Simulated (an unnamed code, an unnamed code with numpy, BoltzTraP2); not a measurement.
# ZnSe (Stilleite): band edges, effective masses and transport, part 3 of 3

How do electrons and holes move in ZnSe (Stilleite)? Find the band edges, their curvature and the transport coefficients against doping.

unnamed code; DFT LDA, scalar-relativistic, plane waves, PAW.

So far, electron density-of-states mass at 300 K (m_e): step 6 (transport from the interpolated bands) 0.0858. Also gap on the ground-state mesh (eV): 1.03 in steps 2, 3 and 5.

**7. BoltzTraP2**

BoltzTraP2 reads the same dense bands, as an independent check.

This step: DFT LDA, scalar-relativistic, plane waves, PAW; rigid bands, constant relaxation time (BoltzTraP2 26.3.1).

The run is started by

```sh
btp2 -vv -n 4 interpolate -m 5 -e -0.1 -E 0.1 boltztrap.boltztrap
btp2 -vv -n 4 integrate interpolation.bt2 300:801:250
```

Numbers of over 12 decimals in the logs are rounded to 6 here.

The program printed:

```text
[... loader messages cut ...]
INFO    │ successfully loaded a VASP calculation
INFO    │ Fermi energy: 0.256132
INFO    │ Number of independent second-order linear response tensors: 1
INFO    │ Nvalence (before BANDANA) = 28.0
INFO    │ BANDANA output
INFO    │ 11 0.042812 0.237172 True
INFO    │ 12 0.119574 0.237172 True
INFO    │ 13 0.138115 0.237172 True
INFO    │ 14 0.275088 0.433657 True
INFO    │ Nvalence (after BANDANA chops off low and high lying bands) = 6.0
INFO    │ there are 256 irreducible k points in the input
INFO    │ 1280 irreducible k points have been requested
INFO    │ 48 unique rotations
INFO    │ 61440 total k points in the sphere
INFO    │ 1522 irreducible k points have been generated
INFO    │ the interpolation took 0.513 s
INFO    │ about to save the results to <dir>
INFO    │ saving the results took 0.0687 s
INFO    │ successfully loaded a BT2 calculation
INFO    │ Fermi energy: 0.256132
INFO    │ sucessfully loaded interpolation.bt2
INFO    │ rebuilding the bands took 0.407 s
INFO    │ computing the DOS took 0.264 s
INFO    │ smoothing the DOS took 0.00056 s
INFO    │ Temperatures: [300. 550. 800.]
INFO    │ Fermi level from DFT: 0.256132
INFO    │ Refined Fermi level: 0.256165
INFO    │ Intrinsic chemical potential for each T: [0.25616486 0.25616486 0.25616486]
INFO    │ Chemical potentials: [0.06645842 0.06693328 0.06740814 0.067883   0.06835786 0.06883272
INFO    │  ...
INFO    │ computing the FD moments took 0.187 s
INFO    │ trace output file: interpolation.trace
INFO    │ conductivity/seebeck output file: interpolation.condtens
INFO    │ Hall coefficient output file: interpolation.halltens
INFO    │ JSON output file: interpolation.btj
```

Run time: 4.5 s. Hardware: 4 threads of Arm Neoverse V2, shared host; peak memory 0.42 GiB.

Resolved: 1.6 or more steps of the interpolation mesh to the thermal or Fermi wavevector, and some 400 points in the thermal shell; interpolated between the rows of .condtens and .halltens to the stated doping; x, y and z agree. Transport, by row:

```
T (K)  doping (cm^-3, + holes)  mu - E_VBM (eV)  S x (uV/K)  sigma/tau x (1/(Ω m s))  kappa_e/tau x (W/(m K s))  R_H xyz, B along z (cm³/C)  resolved by the mesh
  300                 -1.00e21            2.436       -29.8                  7.27e19                    5.25e14                    -0.00491                   yes
  300                 -3.00e20            1.992       -17.7                  3.28e19                    2.01e14                     -0.0181                    no
  300                 -1.00e20            1.631       -31.6                  1.35e19                    1.23e14                     -0.0676                    no
  300                 -3.00e19            1.358         -20                  7.22e18                    3.66e13                      -0.182                    no
  300                 -1.00e19            1.205       -47.9                  3.09e18                    1.21e13                      -0.518                    no
  300                 -1.00e18            1.057        -176                  3.38e17                    1.44e12                       -5.63                    no
  300                  1.00e18           0.1078       590.7                  4.23e16                    2.26e11                        6.57                   yes
  300                  1.00e19           0.0471       392.8                  4.25e17                    2.28e12                        0.66                   yes
  300                  3.00e19           0.0159       299.1                  1.29e18                    6.93e12                       0.222                   yes
  300                  1.00e20          -0.0243         198                  4.44e18                    2.45e13                      0.0681                   yes
  300                  3.00e20          -0.0772       115.4                  1.34e19                    8.40e13                      0.0218                    no
  300                  1.00e21           -0.182        56.4                  4.37e19                    2.88e14                     0.00615                   yes
  550                 -1.00e21            2.421         -52                  7.14e19                    1.09e15                    -0.00497                   yes
  550                 -3.00e20            1.986       -23.8                  3.06e19                    4.00e14                     -0.0196                   yes
  550                 -1.00e20            1.623       -37.2                  1.46e19                    1.99e14                     -0.0622                    no
  550                 -3.00e19             1.35       -57.4                  6.22e18                    7.29e13                      -0.206                    no
  550                 -1.00e19            1.192       -98.7                  2.50e18                    2.75e13                      -0.621                    no
  550                 -1.00e18            1.016        -261                  2.81e17                    2.90e12                       -6.31                    no
  550                  1.00e18           0.2424       660.2                  4.36e16                    4.23e11                        6.43                   yes
  550                  1.00e19           0.1324         462                  4.37e17                    4.26e12                       0.643                   yes
  550                  3.00e19           0.0784       367.9                  1.31e18                    1.29e13                       0.214                   yes
  550                  1.00e20           0.0146       266.1                  4.38e18                    4.39e13                      0.0639                   yes
  550                  3.00e20           -0.056       178.2                  1.31e19                    1.38e14                      0.0207                   yes
  550                  1.00e21          -0.1726        97.5                  4.23e19                    4.90e14                     0.00583                   yes
  800                 -1.00e21              2.4       -68.6                  7.18e19                    1.67e15                    -0.00498                   yes
  800                 -3.00e20            1.976       -33.8                  3.01e19                    6.00e14                     -0.0198                   yes
  800                 -1.00e20            1.612       -49.9                  1.46e19                    2.74e14                     -0.0623                   yes
  800                 -3.00e19            1.336       -84.6                  5.89e18                    1.03e14                      -0.213                    no
  800                 -1.00e19            1.171      -140.2                  2.32e18                    3.73e13                      -0.639                    no
  800                 -1.00e18           0.9587      -313.9                  2.58e17                    3.82e12                        -6.4                    no
  800                  1.00e18           0.3928         703                  4.31e16                    7.96e11                        6.07                   yes
  800                  1.00e19           0.2334         508                  4.30e17                    6.16e12                       0.616                   yes
  800                  3.00e19           0.1561       413.8                  1.29e18                    1.85e13                       0.205                   yes
  800                  1.00e20           0.0677       311.5                  4.29e18                    6.24e13                      0.0611                   yes
  800                  3.00e20          -0.0234       221.2                  1.28e19                    1.92e14                        0.02                   yes
  800                  1.00e21          -0.1567       132.9                  4.13e19                    6.74e14                     0.00567                   yes
```

Where its mesh resolves the carriers it lies within 4 µV/K of the own sums, in the mean over directions.

**8. Transport again, with the gap or the interpolation changed**

Another number of star functions tests whether the interpolation has settled.

This step: DFT LDA, scalar-relativistic, plane waves, PAW (unnamed code with numpy post-processing).

Numbers from this step:

```
electron density-of-states mass at 300 K : 0.0847 m_e, all valleys; rough where light
```

Mean of the diagonal. Table of Seebeck coefficient by n-type doping:

```
n-type doping (cm^-3)  300 K (μV/K)  600 K (μV/K)  900 K (μV/K)
               1.0e17             -          -468          -471
               1.0e18             -          -274          -331
               3.0e18             -          -189          -243
               1.0e19             -          -112          -156
               3.0e19           -31         -64.2           -95
               1.0e20         -19.1         -36.5         -55.1
               3.0e20         -12.1         -23.9             -
               1.0e21             -             -             -
```

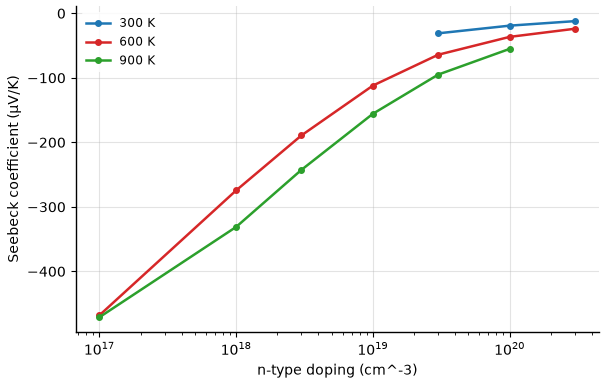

Seebeck coefficient, plotted against n-type doping.

Mean of the diagonal. Table of Seebeck coefficient by p-type doping:

```
p-type doping (cm^-3)  300 K (μV/K)  600 K (μV/K)  900 K (μV/K)
               1.0e17           786           867           133
               1.0e18           587           670           700
               3.0e18           493           575           624
               1.0e19           390           471           523
               3.0e19           296           377           428
               1.0e20           197           276           326
               3.0e20           115           187           236
               1.0e21          56.5           106           146
```

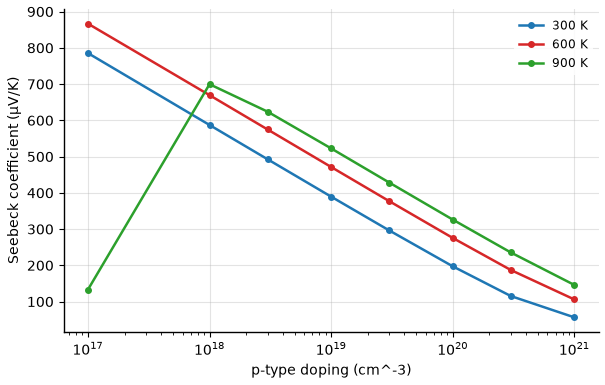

Seebeck coefficient, plotted against p-type doping.

The hot, lightly doped rows show conduction by both carriers. Its onset is set by the gap, which a semilocal level does not get right.

Settings: bands on 20×20×20 points, 3700 star functions (12 a point), sums on 120×120×120; no shift of the gap.

For p-type 1e18 cm⁻³ at 900 K the Seebeck coefficient goes from 699 to 700 µV/K.

**9. Results**

```
gap                                                      : 1.032 eV, direct
valence-band maximum                                     : Γ
conduction-band minimum                                  : Γ
electron masses (mₑ)                                     : 0.0785, 0.0785, 0.0785
hole masses along [100], from the top branch down (mₑ)   : 0.592, 0.592, 0.0818
hole masses along [111], from the top branch down (mₑ)   : 1.3, 1.3, 0.0712
Seebeck coefficient at 300 K, p-type 1e19 cm⁻³ (x, y, z) : 389, 389, 389 µV/K
```

ZnSe (Stilleite) has a direct gap of 1.03 eV at this level, from Γ to Γ, with conductivity masses of 0.079 mₑ (from the curvature) for electrons and 0.64 mₑ (thermal average) for holes. The conduction valley is nearly isotropic. The valence top is 3-fold degenerate, so holes have several branches whose masses depend on direction. Spin–orbit coupling, left out here, would split a branch off, which lowers the hole density of states and the p-type Seebeck coefficient. At 1e20 cm⁻³ and 300 K the power factor over τ is larger for holes, by a factor of 33; equal relaxation times are assumed, which favours heavy bands. At low doping and high temperature, carriers excited across this gap cut the Seebeck coefficient and raise the Lorenz number. BoltzTraP2 and the finer own interpolation differ by 3 µV/K in the median over 5 shared points, 4 at most. In a two-band k·p picture mₑ/m* = 1 + E_P/E_g, which gives a Kane energy of 12 eV: the mass scales with the gap, so a level that opens the gap makes the electrons heavier. Between 1e17 and 1e18 cm⁻³ the Seebeck coefficient of holes falls by 198 µV/K, the (k/e) ln 10 = 198 µV/K a decade of a non-degenerate gas. Semilocal functionals usually give gaps that are too small, and light masses that are too light along with them. Spin–orbit coupling is left out, which can shift and split bands of the heavier elements. The cell is held at the given size, where this functional leaves a pressure of -3.4 GPa; gaps, masses and elastic constants belong to that cell.

[Launcher and loader lines and one remark on files are left out of these logs.]

[Logs are printed without paths, hosts, clocks, repeated set-up lines and the standing remarks that a program may print on its own settings, such as how far it seeks lower states.]

[Hosts, paths, dates, database ids (printed as entryN), source tags and the programs' standing remarks are cut or masked in the printed files.]
